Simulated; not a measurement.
# BN: a line through an energy map

How does the energy of BN (P6_3/mmc, No. 194; 4 atoms in the cell) vary with amplitude of mode 10 (1386 cm⁻¹), at amplitude of mode 6 (113 cm⁻¹) = −0.115 Å?

Computed with the unnamed code (DFT LDA, scalar-relativistic, plane waves, PAW, unless a step's input says otherwise).

2 further runs of the same task are left out: 2 set aside as unsound or not needed.

**1. The starting structure**

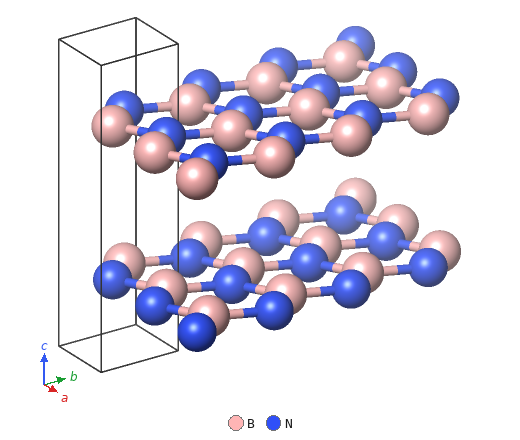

Start, viewed slightly off an axis; boron pink, nitrogen blue. 3×4×1 cells are drawn.

Structure file:

```
B N
1.0
     2.48835    0.00000    0.00000
    -1.24418    2.15498    0.00000
     0.00000    0.00000    6.49527
B N
2 2
Cartesian
  0.0000 1.4367 1.6238
  1.2442 0.7183 4.8715
  0.0000 1.4367 4.8715
  1.2442 0.7183 1.6238
```

This cell was relaxed beforehand with the same method: volume 8.71 Å³/atom, gap on the mesh 4.07 eV.

**2. The scan**

The energy is mapped over two normal modes frozen in (zone-centre modes of the cell shown).

First coordinate, amplitude of mode 6 (113 cm⁻¹), largest displacement: 9 values from −0.229 Å. Second coordinate, amplitude of mode 10 (1386 cm⁻¹), largest displacement: 9 values from −0.067 Å.

Nothing else is relaxed (the cell and all other modes fixed). Energies count from the relaxed high-symmetry cell. Points are written as (first, second).

The modes come from a phonon run on the reference cell, made beforehand.

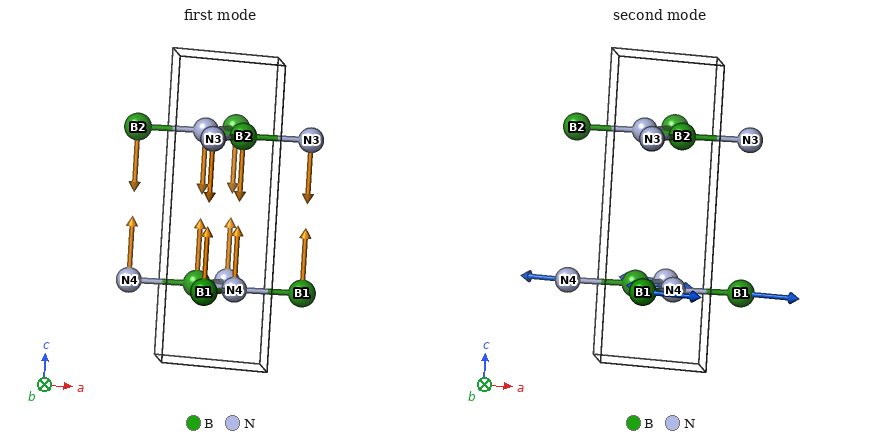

The reference structure; its two panels give the patterns of the first and the second mode as arrows.

The patterns, per unit of each coordinate (Å):

```csv
atom,x1,y1,z1,x2,y2,z2
B1,0.000,0.000,1.000,1.000,0.000,0.000
B2,0.000,0.000,-1.000,-0.005,0.000,0.000
N3,0.000,0.000,-0.992,0.004,0.000,0.000
N4,0.000,0.000,0.992,-0.772,0.000,0.000
```

**3. Point (−0.115 Å, −0.067 Å)**

input.yaml

```yaml
crystal:
  lattice:
    - [2.4883517136, 0.0, 0.0]
    - [-1.2441758568, 2.1549757975, 0.0]
    - [0.0, 0.0, 6.4952714786]
  atoms:
    - { symbol: B, position: [0.3064078792, 0.6666666667, 0.2323717915] }
    - { symbol: B, position: [0.6667932326, 0.3333333333, 0.7676282085] }
    - { symbol: "N", position: [0.3332220625, 0.6666666667, 0.7674832063] }
    - { symbol: "N", position: [0.6874601665, 0.3333333333, 0.2325167937] }
basis:
  ecutwfc: 520.0
kpoints:
  mp_grid: { grid: [12, 12, 4] }
hamiltonian:
  xc: lda
  pseudopotentials: { kind: paw, paw: { folder: soft_1 } }
scf:
  occupations: { method: gaussian, width: 0.05 }
output:
  forces: true
  stress: true
  eigenvalues: true
  write_density: true
  write_potential: true
  elf: true
  volumetric_format: npy
```

The run is started by

```bash
dft run input.yaml --threads 1 --pin off --max-ram 2048MiB --backend cpu --events-out ev --progress --plain --runs-dir out
```

Output, cut to the lines that bear on the results:

```text
Warning: <dir> the record states the generating functional pbe (its physics header spells it `PBE`), which answers neither for hamiltonian.xc's functional nor for the lda family's — results may be inconsistent (PPs are generated against a specific XC)
[...]
Warning: RAYON_NUM_THREADS=1 ignored (pool sized by the plan → 1); use --threads N
[...]
Pseudopotentials: kind: paw
Pseudopotential: B, paw, valence charge 3, recommended cutoff 420 eV (normal), <dir>
Pseudopotential: N, paw, valence charge 5, recommended cutoff 420 eV (normal), <dir>
Functional definition: SPW92
[...]
Crystal: 4 atoms, lattice volume = 34.830 Å³
Basis set: ecut = 520 eV, 961 PW (Γ)
Bands: 12, of which v1, the nominal top of the filled ones, is band 8 counted from 1 (7 counted from 0)
Symmetry: 1 space group operations
Space group: P1 (ITA 1), of the structure as read, at distance tolerance 3.3e-5 Å
k-points: 292 of 576 (time reversal used)
[...]
SCF iter   1: F=—  HF=-1055.385831 eV  |F-HF|=—  |Δ(HF+E_count)|=         —  Δρ=1.53e-1  dr2=7.79e0  ethr=3.10e-3  ⟨swp⟩=6.3  Hψ=21316  notcnv=0
[...]
SCF iter   8: F=-1052.390428 eV  HF=-1052.390428 eV  |F-HF|=8.50e-10  |Δ(HF+E_count)|=   3.47e-9  Δρ=4.98e-6  dr2=4.00e-9  ethr=6.25e-10  ⟨swp⟩=10.2  Hψ=28384  notcnv=0
[...]
SCF converged after 8 iterations
Free energy (F): -1052.390428 eV
[...]
E sigma→0 (E₀):  -1052.390428 eV
Fermi energy:    6.760250 eV
[...]
--- Forces (eV/Å), atoms counted from 1 ---
  atom   1  B      5.16787439     0.97655721     0.06029554
  atom   2  B     -0.02448103    -0.00059081    -0.06240919
  atom   3  N      0.02983098     0.00416058    -0.08335546
  atom   4  N     -5.17320683    -0.98012126     0.08550568
[...]
--- Stress (GPa, compression-positive) ---
        5.616778       8.090388      -0.067662
        8.090388       3.329730      -0.032849
       -0.067662      -0.032849       0.823257
  P = ⅓ Tr σ = 3.2566 GPa (32.566 kbar)
--- Band table (eV; the first three rows and the last of 292) ---
  k-point 0: bands = ["-12.9613", "-12.5433", "-1.7829", "0.7578", "2.1448", "3.4878", "3.5002", "4.8869", "9.8867", "14.6757", "15.3292", "16.4531"]
[...]
```

It took 46 s on 1 thread of Arm Neoverse N1, shared host; peak memory 0.43 GiB.

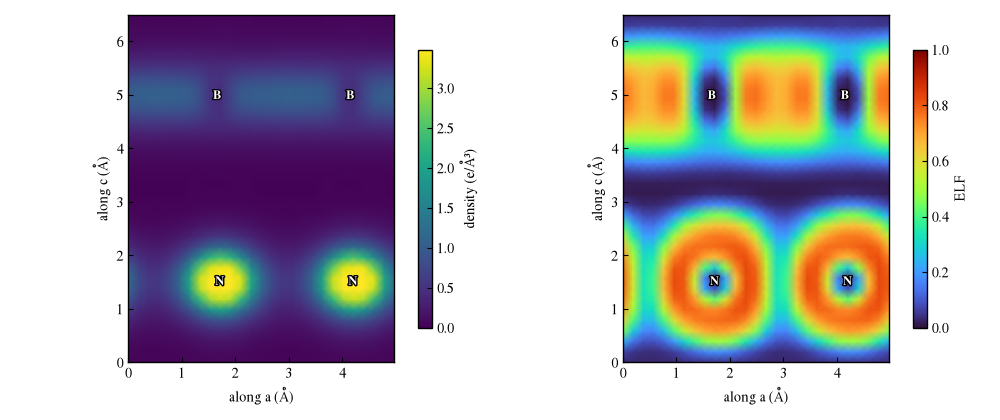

Density (left) and ELF (right) in a lattice plane of the grid's cell (edges 2.49 and 6.50 Å, at 0.333 of the third edge), which holds B and N. Only atoms in the plane are labelled. Both are smooth fields of the valence electrons: close to the nuclei they are not physical.

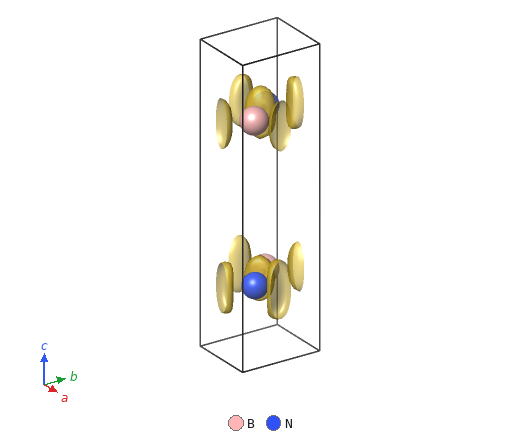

Surface of ELF = 0.85, drawn in one cell.

Outside the cores ELF peaks at 0.92 on the N–B line, 0.7 Å from N.

That is 321 meV from the zero.

**4. The run at (−0.115 Å, −0.050 Å)**

input.yaml

```yaml
crystal:
  lattice:
    - [2.4883517136, 0.0, 0.0]
    - [-1.2441758568, 2.1549757975, 0.0]
    - [0.0, 0.0, 6.4952714786]
  atoms:
    - { symbol: B, position: [0.3131191491, 0.6666666667, 0.2323717915] }
    - { symbol: B, position: [0.6667616856, 0.3333333333, 0.7676282085] }
    - { symbol: "N", position: [0.3332497972, 0.6666666667, 0.7674832063] }
    - { symbol: "N", position: [0.6822773091, 0.3333333333, 0.2325167937] }
basis:
  ecutwfc: 520.0
kpoints:
  mp_grid: { grid: [12, 12, 4] }
hamiltonian:
  xc: lda
  pseudopotentials: { kind: paw, paw: { folder: soft_1 } }
scf:
  occupations: { method: gaussian, width: 0.05 }
output:
  forces: true
  stress: true
  eigenvalues: true
```

The run is started by

```bash
dft run input.yaml --threads 1 --pin off --max-ram 2048MiB --backend cpu --events-out ev --progress --plain --runs-dir out
```

Output, cut to the lines that bear on the results:

```text
Warning: <dir> the record states the generating functional pbe (its physics header spells it `PBE`), which answers neither for hamiltonian.xc's functional nor for the lda family's — results may be inconsistent (PPs are generated against a specific XC)
[...]
Warning: RAYON_NUM_THREADS=1 ignored (pool sized by the plan → 1); use --threads N
[...]
Pseudopotentials: kind: paw
Pseudopotential: B, paw, valence charge 3, recommended cutoff 420 eV (normal), <dir>
Pseudopotential: N, paw, valence charge 5, recommended cutoff 420 eV (normal), <dir>
Functional definition: SPW92
[...]
Crystal: 4 atoms, lattice volume = 34.830 Å³
Basis set: ecut = 520 eV, 961 PW (Γ)
Bands: 12, of which v1, the nominal top of the filled ones, is band 8 counted from 1 (7 counted from 0)
Symmetry: 1 space group operations
Space group: P1 (ITA 1), of the structure as read, at distance tolerance 3.3e-5 Å
k-points: 292 of 576 (time reversal used)
[...]
SCF iter   1: F=—  HF=-1055.475157 eV  |F-HF|=—  |Δ(HF+E_count)|=         —  Δρ=1.51e-1  dr2=7.68e0  ethr=3.10e-3  ⟨swp⟩=6.2  Hψ=21261  notcnv=0
[...]
SCF iter   8: F=-1052.524043 eV  HF=-1052.524043 eV  |F-HF|=8.13e-10  |Δ(HF+E_count)|=   3.16e-9  Δρ=5.12e-6  dr2=4.17e-9  ethr=6.25e-10  ⟨swp⟩=6.8  Hψ=20235  notcnv=0
[...]
SCF converged after 8 iterations
Free energy (F): -1052.524043 eV
[...]
E sigma→0 (E₀):  -1052.524043 eV
Fermi energy:    6.756920 eV
[...]
--- Forces (eV/Å), atoms counted from 1 ---
  atom   1  B      3.86030835     0.54358750     0.06123288
  atom   2  B     -0.01826065    -0.00033098    -0.06241204
  atom   3  N      0.02205146     0.00236720    -0.08399615
  atom   4  N     -3.86408605    -0.54562076     0.08521224
[...]
--- Stress (GPa, compression-positive) ---
        3.203015       5.884069      -0.048828
        5.884069       1.906016      -0.018662
       -0.048828      -0.018662       0.834356
  P = ⅓ Tr σ = 1.9811 GPa (19.811 kbar)
--- Band table (eV; the first three rows and the last of 292) ---
  k-point 0: bands = ["-12.9579", "-12.5397", "-1.7749", "0.7694", "2.4750", "3.4960", "3.5047", "4.5524", "9.8903", "15.0809", "15.3335", "16.4630"]
[...]
```

It took 34 s on 1 thread of Arm Neoverse N1, shared host; peak memory 0.44 GiB.

On the map this point reads 188 meV.

**5. The run at (−0.115 Å, −0.034 Å)**

input.yaml

```yaml
crystal:
  lattice:
    - [2.4883517136, 0.0, 0.0]
    - [-1.2441758568, 2.1549757975, 0.0]
    - [0.0, 0.0, 6.4952714786]
  atoms:
    - { symbol: B, position: [0.3198706063, 0.6666666667, 0.2323717915] }
    - { symbol: B, position: [0.6667299496, 0.3333333333, 0.7676282085] }
    - { symbol: "N", position: [0.3332776979, 0.6666666667, 0.7674832063] }
    - { symbol: "N", position: [0.6770634166, 0.3333333333, 0.2325167937] }
basis:
  ecutwfc: 520.0
kpoints:
  mp_grid: { grid: [12, 12, 4] }
hamiltonian:
  xc: lda
  pseudopotentials: { kind: paw, paw: { folder: soft_1 } }
scf:
  occupations: { method: gaussian, width: 0.05 }
output:
  forces: true
  stress: true
  eigenvalues: true
```

The run is started by

```bash
dft run input.yaml --threads 1 --pin off --max-ram 2048MiB --backend cpu --events-out ev --progress --plain --runs-dir out
```

Output, cut to the lines that bear on the results:

```text
Warning: <dir> the record states the generating functional pbe (its physics header spells it `PBE`), which answers neither for hamiltonian.xc's functional nor for the lda family's — results may be inconsistent (PPs are generated against a specific XC)
[...]
Warning: RAYON_NUM_THREADS=1 ignored (pool sized by the plan → 1); use --threads N
[...]
Pseudopotentials: kind: paw
Pseudopotential: B, paw, valence charge 3, recommended cutoff 420 eV (normal), <dir>
Pseudopotential: N, paw, valence charge 5, recommended cutoff 420 eV (normal), <dir>
Functional definition: SPW92
[...]
Crystal: 4 atoms, lattice volume = 34.830 Å³
Basis set: ecut = 520 eV, 961 PW (Γ)
Bands: 12, of which v1, the nominal top of the filled ones, is band 8 counted from 1 (7 counted from 0)
Symmetry: 1 space group operations
Space group: P1 (ITA 1), of the structure as read, at distance tolerance 3.3e-5 Å
k-points: 292 of 576 (time reversal used)
[...]
SCF iter   1: F=—  HF=-1055.539628 eV  |F-HF|=—  |Δ(HF+E_count)|=         —  Δρ=1.50e-1  dr2=7.60e0  ethr=3.10e-3  ⟨swp⟩=6.2  Hψ=21209  notcnv=0
[...]
SCF iter   8: F=-1052.619656 eV  HF=-1052.619656 eV  |F-HF|=1.63e-9  |Δ(HF+E_count)|=   5.10e-9  Δρ=4.47e-6  dr2=3.96e-9  ethr=6.25e-10  ⟨swp⟩=6.7  Hψ=20068  notcnv=0
[...]
SCF converged after 8 iterations
Free energy (F): -1052.619656 eV
[...]
E sigma→0 (E₀):  -1052.619656 eV
Fermi energy:    6.792385 eV
[...]
--- Forces (eV/Å), atoms counted from 1 ---
  atom   1  B      2.56179376     0.23896731     0.06191818
  atom   2  B     -0.01210439    -0.00014615    -0.06243483
  atom   3  N      0.01451503     0.00105676    -0.08448016
  atom   4  N     -2.56419283    -0.23987622     0.08502366
[...]
--- Stress (GPa, compression-positive) ---
        1.467568       3.827569      -0.031531
        3.827569       0.889697      -0.008322
       -0.031531      -0.008322       0.843176
  P = ⅓ Tr σ = 1.0668 GPa (10.668 kbar)
--- Band table (eV; the first three rows and the last of 292) ---
  k-point 0: bands = ["-12.9553", "-12.5370", "-1.7691", "0.7777", "2.8146", "3.5027", "3.5072", "4.2078", "9.8927", "15.3220", "15.5326", "16.4663"]
[...]
```

Wall time 34 s (1 thread of Arm Neoverse N1, shared host); peak memory 0.44 GiB.

Energy on the map's scale: 92 meV.

**6. Changing settings: basis.precision f64, mp_grid.grid [6, 6, 2], pseudopotentials.source jth, eigensolver.kind davidson, ecutwfc left out, folder left out**

Edit input.yaml of step 5 so:

```diff
@@ -11,13 +11,14 @@
 basis:
-  ecutwfc: 520.0
+  precision: f64
 kpoints:
-  mp_grid: { grid: [12, 12, 4] }
+  mp_grid: { grid: [6, 6, 2] }
 hamiltonian:
   xc: lda
-  pseudopotentials: { kind: paw, paw: { folder: soft_1 } }
+  pseudopotentials: { kind: paw, source: jth }
 scf:
   occupations: { method: gaussian, width: 0.05 }
+  eigensolver: { kind: davidson }
 output:
   forces: true
+  eigenvalues: true
   stress: true
-  eigenvalues: true
```

The run is started by

```bash
dft run input.yaml --threads 1 --pin off --max-ram 2048MiB --backend cpu --events-out ev --progress --plain --runs-dir out
```

Output:

```text
Warning: <dir> the checks of this B dataset prove no rule for summing its radial tables, as where they were carried onto another mesh than they were made on, and Gregory's rule is taken, under which a leading mesh point left out moves its sums only by what lay on the interval it spanned. That does not make them correct, and they differ from Quantum ESPRESSO's on this file; a re-export a fraction of a mesh step off can move them. hamiltonian.pseudopotentials.radial_quadrature: simpson_from_first_knot sums it by `pw.x`'s rule; on a PAW file no value gives `pw.x`'s numbers. What more to know: hamiltonian.pseudopotentials.radial_quadrature, in the input reference
Warning: <dir> the checks of this N dataset prove no rule for summing its radial tables, as where they were carried onto another mesh than they were made on, and Gregory's rule is taken, under which a leading mesh point left out moves its sums only by what lay on the interval it spanned. That does not make them correct, and they differ from Quantum ESPRESSO's on this file; a re-export a fraction of a mesh step off can move them. hamiltonian.pseudopotentials.radial_quadrature: simpson_from_first_knot sums it by `pw.x`'s rule; on a PAW file no value gives `pw.x`'s numbers. What more to know: hamiltonian.pseudopotentials.radial_quadrature, in the input reference
Warning: RAYON_NUM_THREADS=1 ignored (pool sized by the plan → 1); use --threads N
Engine: dft, aarch64-unknown-linux-gnu
Pseudopotentials: kind: paw
Pseudopotential: B, paw, valence charge 3, recommended cutoff 630 eV (normal), B.paw
Pseudopotential: N, paw, valence charge 5, recommended cutoff 1350 eV (normal), N.paw
Functional definition: SPW92
  exchange = slater_x
  correlation = pw_c
Crystal: 4 atoms, lattice volume = 34.830 Å³
Basis set: ecut = 1350 eV, 3945 PW (Γ)
Bands: 12, of which v1, the nominal top of the filled ones, is band 8 counted from 1 (7 counted from 0)
Symmetry: 1 space group operations
Space group: P1 (ITA 1), of the structure as read, at distance tolerance 3.3e-5 Å
k-points: 40 of 72 (time reversal used)
Non-local potential: B, projectors of the file, l = 0: 2, l = 1: 2
Non-local potential: N, projectors of the file, l = 0: 2, l = 1: 2
PAW form: compensated (Kresse and Joubert's): semilocal exchange-correlation on the pseudo side sees the compensation charge
PAW one-centre angular grid: B, 110 points (default); XC on 64 Gauss nodes
PAW one-centre angular grid: N, 110 points (default); XC on 64 Gauss nodes
Initial density: superposition of atomic densities (chi_scale 0.1, normalization cell, long waves kept (reshape's long-wave potential 0.02 eV rms))
Initial wavefunctions: pseudopotential atomic-orbital guess
Functional: x = slater, c = lda
SCF iter   1: F=—  HF=-1053.796622 eV  |F-HF|=—  |Δ(HF+E_count)|=         —  Δρ=1.59e-1  dr2=8.38e0  ethr=1.00e-1  ⟨swp⟩=3.5  Hψ=2269  notcnv=0
preconditioner: auto → none  [insulator: Δε(μ)=5.572 eV  Ē_g=17.184 eV  σ=0.050 eV  W_gap=1.00  n_scr=4 (ndim 8)  ℏωp=25.2 eV  f_vac=0.000  D(μ)=0.00/eV (n_scr^D=0)  ε∞_Penn≈3.1]
SCF iter   2: F=—  HF=-1050.960119 eV  |F-HF|=—  |Δ(HF+E_count)|=    2.84e0  Δρ=6.97e-2  dr2=9.37e-1  ethr=5.24e-2  ⟨swp⟩=3.6  Hψ=1361  notcnv=0  defer=1
SCF iter   3: F=—  HF=-1050.654738 eV  |F-HF|=—  |Δ(HF+E_count)|=   3.05e-1  Δρ=2.29e-2  dr2=1.06e-1  ethr=5.85e-3  ⟨swp⟩=3.4  Hψ=1234  notcnv=0  defer=7
SCF iter   4: F=—  HF=-1050.626426 eV  |F-HF|=—  |Δ(HF+E_count)|=   2.83e-2  Δρ=7.58e-3  dr2=1.31e-2  ethr=6.61e-4  ⟨swp⟩=3.9  Hψ=1141  notcnv=0  defer=21
SCF iter   5: F=—  HF=-1050.623889 eV  |F-HF|=—  |Δ(HF+E_count)|=   2.54e-3  Δρ=1.87e-3  dr2=2.78e-3  ethr=8.16e-5  ⟨swp⟩=3.5  Hψ=1233  notcnv=0  defer=15
automatic band count: iteration 5 solves 11 bands in place of 12: the levels show a gap, and the empty bands left out lie too high to hold charge; the band table lists the bands solved (type scf.n_extra_bands for more)
iter 6 solved again at ethr=2.29e-7 eV; its pass at ethr=1.74e-5 eV (dr2=3.66e-5 eV) is discarded
SCF iter   6: F=—  HF=-1050.623135 eV  |F-HF|=—  |Δ(HF+E_count)|=   7.54e-4  Δρ=4.66e-4  dr2=3.42e-5  ethr=2.29e-7  ⟨swp⟩=3.4  Hψ=1913  notcnv=0
SCF iter   7: F=—  HF=-1050.623131 eV  |F-HF|=—  |Δ(HF+E_count)|=   4.44e-6  Δρ=1.13e-4  dr2=3.54e-6  ethr=2.14e-7  ⟨swp⟩=3.0  Hψ=1014  notcnv=0  defer=1
SCF iter   8: F=—  HF=-1050.623130 eV  |F-HF|=—  |Δ(HF+E_count)|=   9.07e-7  Δρ=3.85e-5  dr2=3.78e-7  ethr=2.21e-8  ⟨swp⟩=3.0  Hψ=880  notcnv=0
SCF iter   9: F=-1050.623130 eV  HF=-1050.623130 eV  |F-HF|=1.10e-8  |Δ(HF+E_count)|=   9.77e-8  Δρ=1.39e-5  dr2=2.34e-8  ethr=2.36e-9  ⟨swp⟩=3.0  Hψ=884  notcnv=0
SCF 1 converged in 9 iterations: F = -1050.623130 eV  dr2 = 2.34e-8
  Residual-converged pass: ⟨swp⟩=4.0  Hψ=1260  notcnv=0  max |occ|·‖R‖ = 6.3e-6 eV (tolerance 6.7e-6 eV)  dr2=2.14e-8  dr2_onsite=1.25e-9  max |Δocc| = 0.0e0
SCF converged after 9 iterations
Free energy (F): -1050.623130 eV
Harris-Foulkes:  -1050.623130 eV  (|F-HF|=1.10e-8)
Internal energy: -1050.623130 eV  (E = F + TS)
E sigma→0 (E₀):  -1050.623130 eV
Fermi energy:    6.763802 eV
--- Per-component energies (eV) ---
  E_band       = -37.133677
  E_kinetic    = 429.116316
  E_local      = -725.930929  (includes V_loc(G=0)·N_el)
  E_nonlocal   = 90.783446
  E_hartree    = 223.814403
  E_xc         = -220.259010
  E_vxc        = -265.609361  (∫ρ·V_xc dr)
  E_paw        = -344.898004  (= ΣΔE_a)
  E_vpaw       = -13.124175  (= ΣTr[D̂ρ^β])
  E_aug_tail   = -0.000017  (compensation charges beyond the density's cutoff)
  E_ewald      = -503.249334
  E_smearing   = -0.000000  (= −TS)
  E_closure    = 0.000000  (closes the sum)
  Σ components = -1050.623130   (vs F -1050.623130, Δ=0.00e0)
--- Forces (eV/Å), atoms counted from 1 ---
  atom   1  B      2.56452890     0.24092355     0.06183744
  atom   2  B     -0.01308567    -0.00013864    -0.06236436
  atom   3  N      0.01583750     0.00103865    -0.08500398
  atom   4  N     -2.56725862    -0.24182650     0.08553191
  max |Σ_I F_I| component: 2.21e-5 eV/Å
--- Stress (GPa, compression-positive) ---
        1.314496       3.845571      -0.033696
        3.845571       0.730137      -0.008030
       -0.033696      -0.008030       0.904178
  P = ⅓ Tr σ = 0.9829 GPa (9.829 kbar)
--- Band table (eV; the first three rows and the last of 40) ---
  k-point 0: bands = ["-12.9699", "-12.5525", "-1.7785", "0.7709", "2.8031", "3.4924", "3.4969", "4.1994", "9.8859", "15.3148", "15.4984"]
  k-point 1: bands = ["-12.8684", "-12.6685", "-1.0303", "-0.2751", "2.8041", "3.4916", "3.4976", "4.1989", "11.9563", "13.0569", "15.5093"]
  k-point 2: bands = ["-12.4230", "-12.0309", "-1.0224", "1.2588", "1.4357", "1.5495", "2.5804", "2.8743", "10.7705", "14.7892", "15.6074"]
  k-point 39: bands = ["-9.6024", "-9.5115", "-4.1327", "-4.0217", "0.3234", "0.6367", "3.4629", "3.9867", "9.2914", "9.9282", "14.7723"]
```

Run time: 25 s. Hardware: 1 thread of Arm Neoverse N1, shared host; peak memory 0.35 GiB.

```csv
run,ending,energy change,pressure (GPa),gap (eV),force (eV/Å),cycles,time
step 5,converged,-,1.1,3.93,2.58,8,34 s
variant,converged,not comparable,1.0,3.96,2.58,9,25 s
```

Total energies don't compare across a change of potentials; the gap on the mesh goes from 3.93 to 3.96 eV. The k-point mesh and cutoff changed too.

(Part 1 of 2 ends here.)
